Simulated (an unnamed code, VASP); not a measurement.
# Cross-check of CdCl2 between VASP and the unnamed code

One calculation is typed for both programs; each brings its own data sets and cutoff. How far apart do they land? The structure shown is the end of the VASP relaxation below.

Program: the unnamed code. Level of theory: plane waves, with VASP 6.6.1 beside it; single point at PBEsol and band structure at PBEsol. Results are calculated unless marked as measured.

## Step 1: Starting point

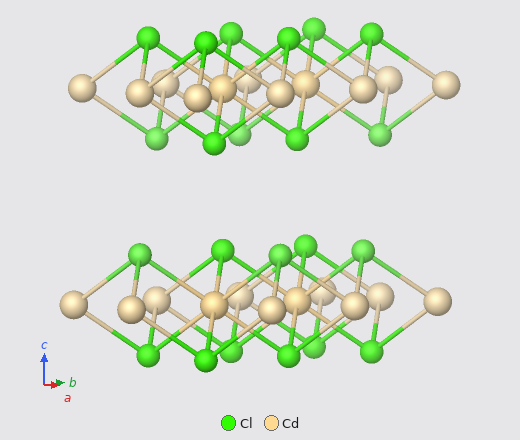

The starting structure, seen from the side, with the c axis up (chlorine green, cadmium orange). 1×2×1 cells are drawn. Some periodic images of atoms are drawn too.

The cell holds 6 atoms: 4 Cl and 2 Cd. Cell: a = 3.850 Å, b = 3.850 Å, c = 23.730 Å, α = 90.0°, β = 90.0°, γ = 120.0°. It derives from CdCl2. As first built, before any earlier steps moved the atoms: kind sheets cut from a layered crystal; sheets 2. Vacuum lies along c.

## Step 2: VASP: relaxation, PBEsol

This run makes the geometry at which the two programs are then compared.

Lines of VASP's logs that name or quote its potential files are left out.

Input file INCAR:

```
SYSTEM = CdCl2
PREC = Normal
ENCUT = 300
EDIFF = 1E-05
NELM = 120
ISMEAR = 0
SIGMA = 0.05
LREAL = .FALSE.
ALGO = Fast
GGA = PS
NBANDS = 32
LORBIT = 11
LWAVE = .FALSE.
LCHARG = .FALSE.
KPAR = 2
IBRION = 2
NSW = 40
ISIF = 2
EDIFFG = -0.03
POTIM = 0.4
MAXMIX = 40
IDIPOL = 3
LDIPOL = .TRUE.
DIPOL = 0.5 0.5 0.5
```

Input file POSCAR:

```
CdCl2
1.0
    3.8500000000      0.0000000000      0.0000000000
   -1.9250000000      3.3341978050      0.0000000000
    0.0000000000      0.0000000000     23.7300000000
Cl Cd
4 2
Direct
    0.0000000000      0.0000000000      0.6839443740
    0.6666666670      0.3333333330      0.5613147910
    0.3333333330      0.6666666670      0.4386852090
    0.0000000000      0.0000000000      0.3160556260
    0.3333333330      0.6666666670      0.6226295830
    0.6666666670      0.3333333330      0.3773704170
```

Input file KPOINTS:

```
Automatic mesh
0
Gamma
9 9 1
0 0 0
```

Potentials, in the order of the species: Cl and Cd (PBE family, release 64).

The run is started by

```
$ mpirun -np 2 vasp_std
```

Numbers of over 12 decimals in the logs are rounded to 6 here.

The log of the run:

```text
[banner, memory and clock lines left out]
running    2 mpi-ranks, on    1 nodes
 distrk:  each k-point on    1 cores,    2 groups
 distr:  one band on    1 cores,    1 groups

 POSCAR found type information on POSCAR ClCd
 POSCAR found :  2 types and       6 ions
|                                                                             |
|               ----> ADVICE to this user running VASP <----                  |
|                                                                             |
|     You enforced a specific xc type in the INCAR file but a different       |
|     [... a line on the potential file left out ...]
|     I HOPE YOU KNOW WHAT YOU ARE DOING!                                     |
|                                                                             |

 LDA part: xc-table for (Slater+PW92), standard interpolation
 POSCAR, INCAR and KPOINTS ok, starting setup
 FFT: planning ... GRIDC
 FFT: planning ... GRID_SOFT
 FFT: planning ... GRID
 WAVECAR not read
 entering main loop
       N       E                     dE             d eps       ncg     rms          rms(c)
DAV:   1     0.330404564775E+03    0.33040E+03   -0.17302E+04   848   0.867E+02
DAV:   2     0.159771243432E+02   -0.31443E+03   -0.30626E+03  1016   0.254E+02
DAV:   3    -0.172713024187E+02   -0.33248E+02   -0.33088E+02   848   0.807E+01
DAV:   4    -0.179466954658E+02   -0.67539E+00   -0.67350E+00   912   0.129E+01
DAV:   5    -0.179629495625E+02   -0.16254E-01   -0.16249E-01   928   0.199E+00    0.113E+01
RMM:   6    -0.168913439343E+02    0.10716E+01   -0.22076E+00   768   0.660E+00    0.951E+00
RMM:   7    -0.168284612464E+02    0.62883E-01   -0.11382E+00   768   0.375E+00    0.265E+00
RMM:   8    -0.167974468083E+02    0.31014E-01   -0.10863E-01   768   0.165E+00    0.797E-01
RMM:   9    -0.167990061106E+02   -0.15593E-02   -0.30021E-02   768   0.807E-01    0.287E-01
RMM:  10    -0.167990207428E+02   -0.14632E-04   -0.27526E-03   771   0.308E-01    0.177E-01
RMM:  11    -0.167998253800E+02   -0.80464E-03   -0.25205E-03   768   0.226E-01    0.133E-01
RMM:  12    -0.167996370239E+02    0.18836E-03   -0.48695E-04   768   0.116E-01    0.442E-02
RMM:  13    -0.167996971924E+02   -0.60169E-04   -0.16611E-04   706   0.572E-02    0.177E-02
RMM:  14    -0.167998886144E+02   -0.19142E-03   -0.12919E-04   632   0.411E-02    0.132E-02
RMM:  15    -0.167999083014E+02   -0.19687E-04   -0.29904E-05   544   0.208E-02    0.182E-02
RMM:  16    -0.167999111020E+02   -0.28006E-05   -0.16090E-05   475   0.133E-02
   1 F= -.16799911E+02 E0= -.16799911E+02  d E =-.167999E+02
[...]
2 F= -.16807332E+02 E0= -.16807332E+02  d E =-.742110E-02
[...]
3 F= -.16814322E+02 E0= -.16814322E+02  d E =-.144106E-01
[...]
4 F= -.16817838E+02 E0= -.16817838E+02  d E =-.179267E-01
[...]
5 F= -.16818372E+02 E0= -.16818372E+02  d E =-.184609E-01
[...]
6 F= -.16818303E+02 E0= -.16818303E+02  d E =-.183918E-01
 curvature:  -2.12 expect dE=-0.441E-03 dE for cont linesearch -0.114E-04
 ZBRENT: accuracy reached
 trial: gam= 0.05048 g(F)=  0.208E-03 g(S)=  0.000E+00 ort =-0.211E-03 (trialstep = 0.171E+01)
 search vector abs. value=  0.208E-03
 bond charge predicted
       N       E                     dE             d eps       ncg     rms          rms(c)
DAV:   1    -0.168184807924E+02   -0.16902E-03   -0.23063E-01   848   0.227E+00    0.804E-02
RMM:   2    -0.168188858999E+02   -0.40511E-03   -0.23878E-03   768   0.244E-01    0.322E-01
RMM:   3    -0.168188938855E+02   -0.79857E-05   -0.12692E-03   768   0.160E-01    0.110E-01
RMM:   4    -0.168185388619E+02    0.35502E-03   -0.73910E-04   768   0.998E-02    0.112E-01
RMM:   5    -0.168185632907E+02   -0.24429E-04   -0.89343E-04   745   0.977E-02    0.142E-01
RMM:   6    -0.168185744572E+02   -0.11167E-04   -0.12329E-04   603   0.548E-02    0.125E-01
RMM:   7    -0.168185590945E+02    0.15363E-04   -0.15140E-05   458   0.218E-02    0.927E-02
RMM:   8    -0.168185407124E+02    0.18382E-04   -0.33158E-05   574   0.199E-02    0.725E-02
RMM:   9    -0.168185405459E+02    0.16647E-06   -0.60270E-05   589   0.243E-02
   7 F= -.16818541E+02 E0= -.16818541E+02  d E =-.237630E-03
 trial-energy change:   -0.000238  1 .order   -0.000232   -0.000337   -0.000128
 step:   2.7571(harm=  2.7571)  dis= 0.00544  next Energy=   -16.818575 (dE=-0.272E-03)
 reached required accuracy - stopping structural energy minimisation
```

Hardware: 2 MPI ranks of Intel Xeon 6975P-C (Granite Rapids), shared host.

From OUTCAR (step 2):

```text
ion  position               nearest neighbor table
   1  0.000  0.000  0.684-   5 2.66   5 2.66   5 2.66
   2  0.667  0.333  0.561-   5 2.66   5 2.66   5 2.66
   3  0.333  0.667  0.439-   6 2.66   6 2.66   6 2.66
   4  0.000  0.000  0.316-   6 2.66   6 2.66   6 2.66
   5  0.333  0.667  0.623-   1 2.66   1 2.66   1 2.66   2 2.66   2 2.66   2 2.66
   6  0.667  0.333  0.377-   4 2.66   4 2.66   4 2.66   3 2.66   3 2.66   3 2.66

  LATTYP: Found a hexagonal cell.
 ALAT       =     3.8500000000
 C/A-ratio  =     6.1636363636

 Subroutine GETGRP returns: Found 12 space group operations
 (whereof 12 operations were pure point group operations)

The static configuration has the point symmetry D_3d.

 Found     12 irreducible k-points:

   k-points           NKPTS =     12   k-points in BZ     NKDIM =     12   number of bands    NBANDS=     32

   dimension x,y,z NGX =    16 NGY =   16 NGZ =  108
   dimension x,y,z NGXF=    32 NGYF=   32 NGZF=  216

   ENCUT  =  300.0 eV  22.05 Ry    4.70 a.u.   5.44  5.44 33.51*2*pi/ulx,y,z

   NELECT =      52.0000    total number of electrons

 k-points in reciprocal lattice and weights: Automatic mesh
   0.00000000  0.00000000  0.00000000       0.012
   0.11111111 -0.00000000  0.00000000       0.074
   0.22222222  0.00000000  0.00000000       0.074
   0.33333333  0.00000000  0.00000000       0.074
   0.44444444  0.00000000  0.00000000       0.074
   0.11111111  0.11111111  0.00000000       0.074
   0.22222222  0.11111111  0.00000000       0.148
   0.33333333  0.11111111  0.00000000       0.148
   0.44444444  0.11111111  0.00000000       0.074
   0.22222222  0.22222222  0.00000000       0.074
   0.33333333  0.22222222  0.00000000       0.148
   0.33333333  0.33333333  0.00000000       0.025

 dipolmoment           0.000000      0.000000      0.000000 electrons x Angstroem

 average (electrostatic) potential at core
       1 -97.9095       2 -97.9390       3 -97.9390       4 -97.9095       5 -43.3460
       6 -43.3460

 E-fermi :  -4.0257

 k-point     1 :       0.0000    0.0000    0.0000
  band No.  band energies     occupation
    ...
     22      -4.6359      2.00000
     23      -4.3256      2.00000
     24      -4.3253      2.00000
     25      -4.2751      2.00000
     26      -4.2747      2.00000
     27      -0.5506      0.00000
     28      -0.0114      0.00000
     29       1.8299      0.00000
     30       1.8450      0.00000
     31       3.3454      0.00000
    ...

 k-point     2 :       0.1111   -0.0000    0.0000
  band No.  band energies     occupation
    ...
     22      -4.6653      2.00000
     23      -4.5512      2.00000
     24      -4.4746      2.00000
     25      -4.3431      2.00000
     26      -4.2812      2.00000
     27      -0.1755      0.00000
     28       0.2431      0.00000
     29       2.2313      0.00000
     30       2.2651      0.00000
     31       3.4649      0.00000
    ...

 k-point     3 :       0.2222    0.0000    0.0000
  band No.  band energies     occupation
    ...
     22      -4.9948      2.00000
     23      -4.8805      2.00000
     24      -4.4310      2.00000
     25      -4.3724      2.00000
     26      -4.2878      2.00000
     27       0.4966      0.00000
     28       0.6471      0.00000
     29       2.6817      0.00000
     30       2.9745      0.00000
     31       3.7435      0.00000
    ...

  Total       -0.4670403     -0.4670403     -0.0650397      0.0000000      0.0000000      0.0000000
  in kB       -2.4564908     -2.4564909     -0.3420892      0.0000000      0.0000000      0.0000000
  external PRESSURE =      -1.7516903 kB  Pullay stress =       0.0000000 kB

  energy-cutoff  :      300.00
  volume of cell :      304.61
      direct lattice vectors                 reciprocal lattice vectors
     3.850000000  0.000000000  0.000000000     0.259740260  0.149961109  0.000000000
    -1.925000000  3.334197805  0.000000000     0.000000000  0.299922218  0.000000000
     0.000000000  0.000000000 23.730000000     0.000000000  0.000000000  0.042140750

 POSITION                                       TOTAL-FORCE (eV/Angst)
 -----------------------------------------------------------------------------------
      0.00000      0.00000     16.19559        -0.000000     -0.000000      0.019089
      1.92500      1.11140     13.36688         0.000000     -0.000000      0.003763
     -0.00000      2.22280     10.36312        -0.000000      0.000000     -0.003763
      0.00000      0.00000      7.53441        -0.000000      0.000000     -0.019089
     -0.00000      2.22280     14.77811        -0.000000     -0.000000      0.021234
      1.92500      1.11140      8.95189        -0.000000      0.000000     -0.021234
 -----------------------------------------------------------------------------------
    total drift:                                0.000000     -0.000000      0.000000

  FREE ENERGIE OF THE ION-ELECTRON SYSTEM (eV)
  ---------------------------------------------------
  free  energy   TOTEN  =       -16.8185405459 eV

  energy  without entropy=      -16.8185405459  energy(sigma->0) =      -16.81854055

 reached required accuracy - stopping structural energy minimisation

 vacuum level on the upper side and lower side of the slab         3.365         3.365

 total charge
# of ion       s       p       d       tot
------------------------------------------
    1        1.593   3.486   0.000   5.079
    2        1.593   3.485   0.000   5.078
    3        1.593   3.485   0.000   5.078
    4        1.593   3.486   0.000   5.079
    5        0.337   0.249   9.588  10.175
    6        0.337   0.249   9.588  10.175
--------------------------------------------------
tot          7.046  14.440  19.177  40.663

[... 3 further parts left out ...]
```

## Step 3: unnamed code: single point, PBEsol

The unnamed code runs on its default PAW (the set named soft_2) files.

The same cell, functional, mesh and smearing now go to the unnamed code, which takes its cutoff from its data sets.

Input file input.yaml:

```yaml
crystal:
  lattice:
    - [3.85, 0.0, 0.0]
    - [-1.925, 3.33419781, 0.0]
    - [0.0, 0.0, 23.73]
  atoms:
    - { symbol: Cl, position: [0.0, 0.0, 0.68249429] }
    - { symbol: Cl, position: [0.66666667, 0.33333333, 0.56329023] }
    - { symbol: Cl, position: [0.33333333, 0.66666667, 0.43670977] }
    - { symbol: Cl, position: [0.0, 0.0, 0.31750571] }
    - { symbol: Cd, position: [0.33333333, 0.66666667, 0.62276055] }
    - { symbol: Cd, position: [0.66666667, 0.33333333, 0.37723945] }
hamiltonian:
  xc: pbesol
  pseudopotentials: { kind: paw }
kpoints:
  mp_grid: { grid: [9, 9, 1] }
scf:
  occupations: { method: gaussian, width: 0.05 }
  n_extra_bands: 5
efield:
  axis: 3
  dipole_correction: true
  ramp_width: 0.04
output:
  forces: true
  eigenvalues: true
```

The run is started by

```
$ dft run input.yaml --threads 4 --pin off --max-ram 9216MiB --backend cpu --events-out ev --progress --plain --runs-dir out
```

The log of the run:

```text
scf.n_extra_bands = 5 over 34 filled bands (N_el = 68.0): the run solves 39 bands
Engine: dft, x86_64-unknown-linux-gnu
Pseudopotentials: kind: paw
Pseudopotential: Cl, paw, valence charge 7, recommended cutoff 420 eV (normal), Cl.paw
Pseudopotential: Cd, paw, valence charge 20, recommended cutoff 420 eV (normal), Cd.paw
Functional definition: PBEsol
  exchange = pbesol_x
  correlation = pbesol_c
Crystal: 6 atoms, lattice volume = 304.614 Å³
Basis set: ecut = 420 eV, 5971 PW (Γ), exchange–correlation on 54×54×320 points (8 copies of the dense FFT grid, shifted against one another)
Bands: 39, of which v1, the nominal top of the filled ones, is band 34 counted from 1 (33 counted from 0)
Symmetry: 6 space group operations
k-points: 12 of 81 (time reversal used)
Non-local potential: Cl, projectors of the file, l = 0: 2, l = 1: 2, l = 2: 2
Non-local potential: Cd, projectors of the file, l = 0: 3, l = 1: 2, l = 2: 2, l = 3: 1
PAW form: soft (Blöchl's): semilocal exchange-correlation on the pseudo side does not see the compensation charge
PAW frozen core: Cl, regenerated for the run's functional, and the local potential with it (the file was generated under x = pbe(κ = 0.804, μ = 0.219515), c = pbe(β = 0.066725))
PAW frozen core: Cd, regenerated for the run's functional, and the local potential with it (the file was generated under x = pbe(κ = 0.804, μ = 0.219515), c = pbe(β = 0.066725))
PAW one-centre angular grid: Cl, 110 points (default); XC on 64 Gauss nodes
PAW one-centre angular grid: Cd, 590 points (default); XC on 64 Gauss nodes
Initial density: superposition of atomic densities (neutral atoms: chi_scale 0, normalization atom), corrected by the library's trained network
Initial wavefunctions: pseudopotential atomic-orbital guess
Functional: x = pbesol(κ = 0.804, μ = 0.123457), c = pbesol(β = 0.046)
SCF iter   1: F=—  HF=-20617.879059 eV  |F-HF|=—  |Δ(HF+E_count)|=         —  Δρ=3.50e-3  dr2=4.73e-2  ethr=1.77e-3  p=0.000 e·Å  D=6.56e-14 V/Å  ΔV_dip=-0.00 eV  dr2_dipole=1.64e-10  V_vac-E_F(+/−)=6.14/6.14 eV  ⟨swp⟩=13.0  Hψ=2538  notcnv=0
efield: sawtooth ramp at fractional position 0.9800 (placed from the atoms, in the widest stretch of the axis that holds none; the zero of the levels goes with the place), width 0.0400; the density the first Hamiltonian is built on has a dipole p = 0.000 e·Å; the dipole correction subtracts the counter field D = 6.56e-14 V/Å, which shifts the + side's vacuum level by -0.00 eV against the − side's; the planar-averaged density in the ramp window peaks in size at 7.6e-6 e/Å³
preconditioner: auto → Resta (q_TF=auto, 2.125 Å⁻¹)  ε∞=2.8  [insulator: Δε(μ)=3.677 eV  Ē_g=11.590 eV  σ=0.050 eV  W_gap=1.00  n_scr=58 (ndim 8)  ℏωp=15.3 eV  f_vac=0.531  D(μ)=0.00/eV (n_scr^D=0)  ε∞_Penn≈2.8  vacuum switching on, ρ_ref=9.7e-3 e/Å³]
SCF iter   2: F=—  HF=-20617.866209 eV  |F-HF|=—  |Δ(HF+E_count)|=   1.28e-2  Δρ=1.23e-3  dr2=6.04e-3  ethr=6.96e-5  p=-0.000 e·Å  D=-9.79e-7 V/Å  ΔV_dip=0.00 eV  dr2_dipole=3.42e-10  V_vac-E_F(+/−)=6.13/6.13 eV  ⟨swp⟩=2.5  Hψ=913  notcnv=0  defer=12
SCF iter   3: F=—  HF=-20617.864917 eV  |F-HF|=—  |Δ(HF+E_count)|=   1.29e-3  Δρ=3.45e-4  dr2=2.96e-4  ethr=8.88e-6  p=0.000 e·Å  D=5.23e-6 V/Å  ΔV_dip=-0.00 eV  dr2_dipole=4.06e-10  V_vac-E_F(+/−)=6.10/6.10 eV  ⟨swp⟩=2.0  Hψ=613  notcnv=0  defer=12
SCF iter   4: F=—  HF=-20617.864942 eV  |F-HF|=—  |Δ(HF+E_count)|=   2.56e-5  Δρ=1.36e-4  dr2=5.60e-5  ethr=4.36e-7  p=-0.000 e·Å  D=-8.84e-7 V/Å  ΔV_dip=0.00 eV  dr2_dipole=6.72e-11  V_vac-E_F(+/−)=6.09/6.09 eV  ⟨swp⟩=2.0  Hψ=720  notcnv=0  defer=12
SCF iter   5: F=—  HF=-20617.865036 eV  |F-HF|=—  |Δ(HF+E_count)|=   9.33e-5  Δρ=2.48e-5  dr2=3.13e-6  ethr=8.23e-8  p=0.000 e·Å  D=4.17e-7 V/Å  ΔV_dip=-0.00 eV  dr2_dipole=1.92e-12  V_vac-E_F(+/−)=6.08/6.08 eV  ⟨swp⟩=2.2  Hψ=713  notcnv=0  defer=12
SCF iter   6: F=—  HF=-20617.865038 eV  |F-HF|=—  |Δ(HF+E_count)|=   2.61e-6  Δρ=7.76e-6  dr2=2.15e-7  ethr=4.60e-9  p=-0.000 e·Å  D=-4.59e-7 V/Å  ΔV_dip=0.00 eV  dr2_dipole=6.14e-12  V_vac-E_F(+/−)=6.08/6.08 eV  ⟨swp⟩=2.0  Hψ=768  notcnv=0  defer=12
SCF iter   7: F=-20617.865038 eV  HF=-20617.865038 eV  |F-HF|=3.82e-9  |Δ(HF+E_count)|=   8.02e-8  Δρ=1.39e-6  dr2=1.09e-8  ethr=1.47e-10  p=0.000 e·Å  D=5.83e-7 V/Å  ΔV_dip=-0.00 eV  dr2_dipole=9.59e-12  V_vac-E_F(+/−)=6.08/6.08 eV  ⟨swp⟩=14.2  Hψ=2103  notcnv=0
SCF 1 converged in 7 iterations: F = -20617.865038 eV  dr2 = 1.09e-8
  greatest PAW one-centre occupation: 1.000 electrons in one spin orbital (limit 2), on the Cd atom at site 5 (counted from 0), in its partial waves of l = 0
SCF converged after 7 iterations
Free energy (F): -20617.865038 eV
Harris-Foulkes:  -20617.865038 eV  (|F-HF|=3.82e-9)
Internal energy: -20617.865038 eV  (E = F + TS)
E sigma→0 (E₀):  -20617.865038 eV
Fermi energy:    -0.358938 eV
Dipole field:    D = -0.000003 V/Å  (p = -0.000005 e·Å, saw-weighted, corrected)
Work function:   Φ+ = 6.0804 eV   Φ− = 6.0803 eV
Levels:          The Fermi level and band energies are counted from a zero that moves with the ramp; work functions are not
--- Per-component energies (eV) ---
  E_band       = -1542.489800
  E_kinetic    = 1650.835711
  E_local      = -48757.500231  (includes V_loc(G=0)·N_el)
  E_nonlocal   = 193.107343
  E_hartree    = 23684.280388
  E_xc         = -771.744770
  E_vxc        = -923.469064  (∫ρ·V_xc dr)
  E_paw        = -10598.385836  (= ΣΔE_a)
  E_vpaw       = -1074.030478  (= ΣTr[D̂ρ^β])
  E_aug_tail   = 0.000399  (compensation charges beyond the density's cutoff)
  E_efield     = 0.000000  (sawtooth field / dipole correction)
  E_vefield    = 0.000000  (∫n·V_field dr)
  E_ewald      = 13980.544309
  E_core_change = 0.997648  (= ΣΔE_core)
  E_smearing   = -0.000000  (= −TS)
  E_closure    = 0.000000  (closes the sum)
  Σ components = -20617.865038   (vs F -20617.865038, Δ=0.00e0)
--- Forces (eV/Å), atoms counted from 1 ---
  atom   1  Cl     0.00000000    -0.00000000    -0.03238140
  atom   2  Cl     0.00000000     0.00000000     0.05372842
  atom   3  Cl     0.00000000    -0.00000000    -0.05372388
  atom   4  Cl    -0.00000000     0.00000000     0.03238657
  atom   5  Cd     0.00000000     0.00000000     0.02266841
  atom   6  Cd    -0.00000000    -0.00000000    -0.02267888
  max |Σ_I F_I| component: 7.55e-7 eV/Å
--- Band table (eV; the first three rows and the last of 12) ---
  k-point 0: bands = [... 30 lower, -2.2771, -2.2771, -2.2266, -2.2266, 1.5083, 2.0455, 3.8625, 3.8861, ... 1 higher]
  k-point 1: bands = [... 30 lower, -2.5044, -2.4296, -2.2957, -2.2340, 1.8827, 2.2998, 4.2634, 4.3035, ... 1 higher]
  k-point 2: bands = [... 30 lower, -2.8360, -2.3868, -2.3257, -2.2415, 2.5530, 2.7022, 4.7138, 5.0069, ... 1 higher]
  k-point 11: bands = [... 30 lower, -2.5842, -2.5104, -2.5104, -2.4311, 3.1803, 3.1803, 6.0991, 6.2738, ... 1 higher]
```

Elapsed: 2.6 s, on 4 threads of Intel Xeon Platinum 8488C (Sapphire Rapids), shared host; peak memory 0.69 GiB; 9.3 s of CPU time.

In the SCF lines HF is the Harris–Foulkes energy and dr2 the Hartree energy of the density residual, in eV; the loop may stop once dr2 is under the threshold and the program's other checks hold. Hψ counts applications of the Hamiltonian.

## Step 4: Differences

Known differences besides the PAW data sets themselves: the data sets hold 68 valence electrons in the unnamed code (default PAW (the set named soft_2) files) and 52 in VASP; the cutoff is 420 eV in the unnamed code and 300 eV in VASP (PREC = Normal); the unnamed code makes its cores anew for this functional, VASP keeps those of its PBE data sets; VASP leaves aspherical gradient terms in its spheres out (LASPH is not set), the unnamed code keeps them. Total energies have different zeros and are not compared.

The two programs side by side:

| quantity | unnamed code | VASP | difference |
| --- | --- | --- | --- |
| gap on the k mesh (eV) | 3.735 | 3.724 | +0.011 |

At this near-relaxed geometry the largest component of a force difference is 51 meV/Å.

## Step 5: Looking for the cause

The difference is large enough to ask for its cause, so further runs change the set-up of one program at a time, as the table lists.

| run | r.m.s. force difference (meV/Å) |
| --- | --- |
| as above | 24 |
| cores kept as stored, as VASP does, whose cores stay as stored | 23 |
| unnamed code's larger PAW set (cutoff 900 eV) | 23 |
| norm-conserving potentials (cutoff 1388 eV) | 22 |

Wall times of the further runs, in the table's order: the unnamed code 2.8 s, the unnamed code 12 s and the unnamed code 17 s, on 4 threads of Intel Xeon Platinum 8488C (Sapphire Rapids), shared host.

(Continued in part 2 of 2.)

[Lines on the potential files, build, host, timing and source positions are cut from VASP's logs without a mark.]

[Logs are printed without paths, hosts, clocks, repeated set-up lines and the standing remarks that a program may print on its own settings, such as how far it seeks lower states.]

[Hosts, paths, dates, database ids (printed as entryN), source tags and the programs' standing remarks are cut or masked in the printed files.]
